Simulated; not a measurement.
# CH₄BClN₂: one molecule under many settings, part 2 of 2

Gaussian basis; the settings change from run to run.

## Step 7: RPBE/def2-mTZVP

This run has high accuracy, the search for lower states set to off.

File in.yaml:

```yaml
crystal:
  periodic: [false, false, false]
  atoms:
    - {symbol: N, position_ang: [2.087056, 0.211371, 0.227177]}
    - {symbol: C, position_ang: [0.894166, 0.312848, -0.130703]}
    - {symbol: Cl, position_ang: [0.403033, 1.482653, -1.412572]}
    - {symbol: B, position_ang: [-0.279854, -0.549586, 0.484553]}
    - {symbol: N, position_ang: [-1.570604, -0.380752, 0.034575]}
    - {symbol: H, position_ang: [2.725186, 0.835935, -0.264301]}
    - {symbol: H, position_ang: [-0.014706, -1.338423, 1.337230]}
    - {symbol: H, position_ang: [-1.805669, 0.284027, -0.686459]}
    - {symbol: H, position_ang: [-2.350106, -0.904273, 0.393302]}
basis:
  gaussian: {orbitals: def2-mTZVP}
hamiltonian: {xc: {name: RPBE}}
accuracy: high
scf: {lower_state_search: off}
output: {forces: true}
```

The run is started by

```sh
$ dft run in.yaml --threads 2 --pin off --events-out ev --progress --plain --max-ram 4352MiB
```

What it wrote, shortened:

```text
Functional definition: RPBE
  name "RPBE"
  cite "Hammer, Hansen & Nørskov, Phys. Rev. B 59, 7413 (1999) doi:10.1103/PhysRevB.59.7413"
  cite "Perdew, Burke & Ernzerhof, Phys. Rev. Lett. 77, 3865 (1996) doi:10.1103/PhysRevLett.77.3865"
[...]
2252 factors; integrals over basis functions are off by at most 5.0e-9 eV
[...]
mean field -17282.75546388 eV, -635.1295486253 hartree, gradient 3.7e-8 eV, S^2 0.000000; 0 other end points of the search recorded, 0 dependent functions left out
[...]
reference -17282.75546765 eV, -635.1295487636 hartree; 23, 23 occupied and 87, 87 virtual orbitals, 2252 factors
Total energy: -17282.75546765 eV, -635.1295487636 hartree
Atom 0 at     2.087056     0.211371     0.227177 Å, force     1.053038    -0.446627     0.675368 eV/Å
Atom 1 at     0.894166     0.312848    -0.130703 Å, force    -0.792070    -0.387249     0.219568 eV/Å
Atom 2 at     0.403033     1.482653    -1.412572 Å, force    -0.314767     0.783663    -0.855804 eV/Å
Atom 3 at    -0.279854    -0.549586     0.484553 Å, force     0.477216    -0.141064     0.245552 eV/Å
Atom 4 at    -1.570604    -0.380752     0.034575 Å, force    -0.152772    -0.025860    -0.006853 eV/Å
Atom 5 at     2.725186     0.835935    -0.264301 Å, force     0.390311     0.293015    -0.210975 eV/Å
Atom 6 at    -0.014706    -1.338423     1.337230 Å, force     0.008178    -0.124343     0.126945 eV/Å
Atom 7 at    -1.805669     0.284027    -0.686459 Å, force    -0.218551     0.295185    -0.344767 eV/Å
Atom 8 at    -2.350106    -0.904273     0.393302 Å, force    -0.450583    -0.246720     0.150966 eV/Å
Dipole moment:    -0.459080    -0.005397    -0.094131 e Å
Checks for a lower state left out: stability, starts, cluster_reference, orbital_swaps, neighbouring_geometries, increment
```

Wall time 5.5 s (2 threads of Arm Neoverse V1, shared host); peak memory 0.26 GiB.

Largest force 1.328 eV/Å, dipole 2.25 D.

## Step 8: RPA/pcseg-2

Options: high accuracy.

Changes to in.yaml since step 7:

```diff
@@ -13,6 +13,5 @@
 basis:
-  gaussian: {orbitals: def2-mTZVP}
-hamiltonian: {xc: {name: RPBE}}
+  gaussian: {orbitals: pcseg-2}
+hamiltonian: {xc: {name: PBE0}}
+correlation: {method: rpa}
 accuracy: high
-scf: {lower_state_search: off}
-output: {forces: true}
```

Same command.

What it wrote, shortened:

```text
Functional definition: PBE0
  name "PBE0"
  cite "Adamo & Barone, J. Chem. Phys. 110, 6158 (1999) doi:10.1063/1.478522"
  cite "Perdew, Burke & Ernzerhof, Phys. Rev. Lett. 77, 3865 (1996) doi:10.1103/PhysRevLett.77.3865"
  parent pbe
[...]
3796 factors; integrals over basis functions are off by at most 4.4e-8 eV
[...]
mean field -17274.68907428 eV, -634.8331142749 hartree, gradient 4.4e-8 eV, S^2 0.000000; 0 other end points of the search recorded, 0 dependent functions left out
9 core orbitals not correlated: weight in the atoms' cores, before any rotation towards them, 1.000 or more for the frozen orbitals, at most 0.000 for the correlated occupied ones
reference -17234.63716441 eV, -633.3612337353 hartree; 14, 14 occupied and 187, 187 virtual orbitals, 3796 factors
Total energy: -17268.29793057 eV, -634.5982440756 hartree
```

Wall time 45 s (2 threads of Arm Neoverse V1, shared host); peak memory 1.5 GiB.

## Step 9: PBE/cc-pVTZ

This run has atoms shaken by 0.03 Å, D3(BJ) with three-body dispersion.

File in.yaml:

```yaml
crystal:
  periodic: [false, false, false]
  atoms:
    - {symbol: N, position_ang: [2.115139, 0.222066, 0.268480]}
    - {symbol: C, position_ang: [0.868272, 0.272190, -0.153089]}
    - {symbol: Cl, position_ang: [0.395422, 1.452459, -1.439041]}
    - {symbol: B, position_ang: [-0.222801, -0.512939, 0.465327]}
    - {symbol: N, position_ang: [-1.499820, -0.337515, 0.012886]}
    - {symbol: H, position_ang: [2.773342, 0.827200, -0.263247]}
    - {symbol: H, position_ang: [-0.074268, -1.376288, 1.348756]}
    - {symbol: H, position_ang: [-1.819392, 0.260695, -0.659785]}
    - {symbol: H, position_ang: [-2.345638, -0.907669, 0.430089]}
basis:
  gaussian: {orbitals: cc-pVTZ}
hamiltonian: {xc: {name: PBE}, dispersion: d3bjatm}
output: {forces: true}
```

The command is unchanged.

What it wrote, shortened:

```text
Functional definition: PBE
  name "PBE"
  cite "Perdew, Burke & Ernzerhof, Phys. Rev. Lett. 77, 3865 (1996) doi:10.1103/PhysRevLett.77.3865"
  parent pbe
[...]
1239 factors; their error is unknown
[...]
mean field -17272.74265521 eV, -634.7615846933 hartree, gradient 5.2e-5 eV, S^2 0.000000; 0 other end points of the search recorded, 0 dependent functions left out
[...]
reference -17272.74269255 eV, -634.7615860658 hartree; 23, 23 occupied and 187, 187 virtual orbitals, 1239 factors
Total energy: -17272.93880086 eV, -634.7687929132 hartree
Atom 0 at     2.115139     0.222066     0.268480 Å, force    -2.246935    -0.107237    -1.080481 eV/Å
Atom 1 at     0.868272     0.272190    -0.153089 Å, force     5.075815     1.585241     0.273292 eV/Å
Atom 2 at     0.395422     1.452459    -1.439041 Å, force    -0.043404     0.032383    -0.248255 eV/Å
Atom 3 at    -0.222801    -0.512939     0.465327 Å, force    -1.313821    -2.237857     1.720616 eV/Å
Atom 4 at    -1.499820    -0.337515     0.012886 Å, force    -2.839571    -3.511403     3.087018 eV/Å
Atom 5 at     2.773342     0.827200    -0.263247 Å, force    -0.468690    -0.075277     0.183092 eV/Å
Atom 6 at    -0.074268    -1.376288     1.348756 Å, force     0.228876     0.772581    -0.633983 eV/Å
Atom 7 at    -1.819392     0.260695    -0.659785 Å, force    -0.689086     2.148625    -2.337648 eV/Å
Atom 8 at    -2.345638    -0.907669     0.430089 Å, force     2.296816     1.392944    -0.963650 eV/Å
Dipole moment:    -0.474911     0.007302    -0.116319 e Å
```

Run time: 3.3 s. Hardware: 2 threads of Arm Neoverse V1, shared host.

Largest force 5.470 eV/Å, dipole 2.35 D.

## Step 10: revPBE/aug-cc-pVTZ

This run has density fitting with cc-pVTZ-jkfit, D3(BJ) with three-body dispersion.

File in.yaml:

```yaml
crystal:
  periodic: [false, false, false]
  atoms:
    - {symbol: N, position_ang: [2.087056, 0.211371, 0.227177]}
    - {symbol: C, position_ang: [0.894166, 0.312848, -0.130703]}
    - {symbol: Cl, position_ang: [0.403033, 1.482653, -1.412572]}
    - {symbol: B, position_ang: [-0.279854, -0.549586, 0.484553]}
    - {symbol: N, position_ang: [-1.570604, -0.380752, 0.034575]}
    - {symbol: H, position_ang: [2.725186, 0.835935, -0.264301]}
    - {symbol: H, position_ang: [-0.014706, -1.338423, 1.337230]}
    - {symbol: H, position_ang: [-1.805669, 0.284027, -0.686459]}
    - {symbol: H, position_ang: [-2.350106, -0.904273, 0.393302]}
basis:
  gaussian: {orbitals: aug-cc-pVTZ, fitting: {mean_field: cc-pVTZ-jkfit}}
hamiltonian: {xc: {name: revPBE}, dispersion: d3bjatm}
output: {forces: true}
```

Same command.

What it wrote, shortened:

```text
Functional definition: revPBE
  name "revPBE"
  cite "Zhang & Yang, Phys. Rev. Lett. 80, 890 (1998) doi:10.1103/PhysRevLett.80.890"
  cite "Perdew, Burke & Ernzerhof, Phys. Rev. Lett. 77, 3865 (1996) doi:10.1103/PhysRevLett.77.3865"
[...]
557 factors; integrals over basis functions are off by at most 6.6e-1 eV
[...]
mean field -17280.85759466 eV, -635.0598032178 hartree, gradient 7.6e-5 eV, S^2 0.000000; 0 other end points of the search recorded, 0 dependent functions left out
[...]
reference -17280.85767079 eV, -635.0598060155 hartree; 23, 23 occupied and 303, 303 virtual orbitals, 557 factors
Total energy: -17281.35697339 eV, -635.0781550476 hartree
Atom 0 at     2.087056     0.211371     0.227177 Å, force     0.930392    -0.303795     0.505357 eV/Å
Atom 1 at     0.894166     0.312848    -0.130703 Å, force    -0.742261    -0.243007     0.085147 eV/Å
Atom 2 at     0.403033     1.482653    -1.412572 Å, force    -0.239174     0.488967    -0.543295 eV/Å
Atom 3 at    -0.279854    -0.549586     0.484553 Å, force     0.428289    -0.081502     0.175009 eV/Å
Atom 4 at    -1.570604    -0.380752     0.034575 Å, force    -0.264861    -0.005554    -0.051656 eV/Å
Atom 5 at     2.725186     0.835935    -0.264301 Å, force     0.263752     0.195006    -0.139528 eV/Å
Atom 6 at    -0.014706    -1.338423     1.337230 Å, force     0.017931    -0.103227     0.107778 eV/Å
Atom 7 at    -1.805669     0.284027    -0.686459 Å, force    -0.099746     0.228102    -0.251351 eV/Å
Atom 8 at    -2.350106    -0.904273     0.393302 Å, force    -0.294321    -0.174990     0.112539 eV/Å
Dipole moment:    -0.447557    -0.026084    -0.070773 e Å
```

Run time: 6 s. Hardware: 2 threads of Arm Neoverse V1, shared host; peak memory 0.5 GiB.

Largest force 1.102 eV/Å, dipole 2.18 D.

## Step 11: The runs in one table

```csv
level,charge,multiplicity,geometry,functions,energy (eV),time
PBEsol/aug-cc-pVTZ,0,1,relaxed,326,-17235.428,8.5 s
wB97M-V/def2-TZVP,0,1,relaxed,185,-17281.866,9.5 s
r2SCAN/def2-TZVPP,0,1,relaxed,222,-17280.839,8 s
revPBE/6-31++G**,0,1,relaxed,123,-17278.888,2.2 s
HSE06/ANO-RCC-VTZP,-1,2,shaken,210,-17315.256,5.8 min
RPBE/def2-mTZVP,0,1,relaxed,110,-17282.755,5.5 s
RPA/pcseg-2,0,1,relaxed,210,-17268.298,45 s
PBE/cc-pVTZ,0,1,shaken,210,-17272.939,3.3 s
revPBE/aug-cc-pVTZ,0,1,relaxed,326,-17281.357,6 s
```

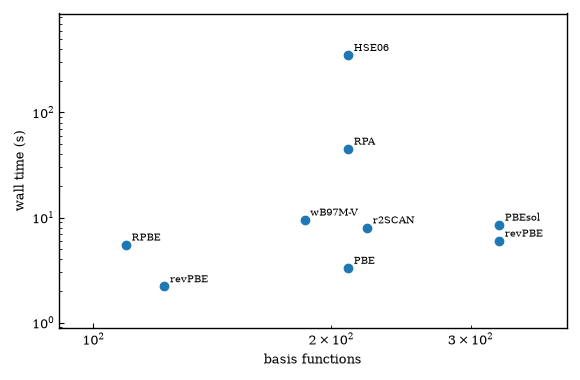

Wall time against the number of basis functions (shared host).

## Step 12: Outcome

This closing draws on all 2 parts.

| quantity | value |
| --- | --- |
| runs | 9 |
| quickest | revPBE/6-31++G**, 2.2 s |
| slowest | HSE06/ANO-RCC-VTZP, 5.8 min |
| spread of total energies, same state and geometry | 47.3 eV |
| dipole, same state and geometry | 2.18 to 2.25 D |

In words: HSE06/ANO-RCC-VTZP took 159 times as long as revPBE/6-31++G**. The jobs differ in tasks and options as well as level. The totals spread over 47 eV; they can't be compared across methods or bases. At the PBE0-D4/def2-TZVP geometry and in the same state, runs without warnings or point charges leave forces up to 1.33 eV/Å (RPBE/def2-mTZVP), against 5.5 eV/Å where the atoms were moved. At that geometry and state the dipole changes by 3 % between the lowest and highest value.
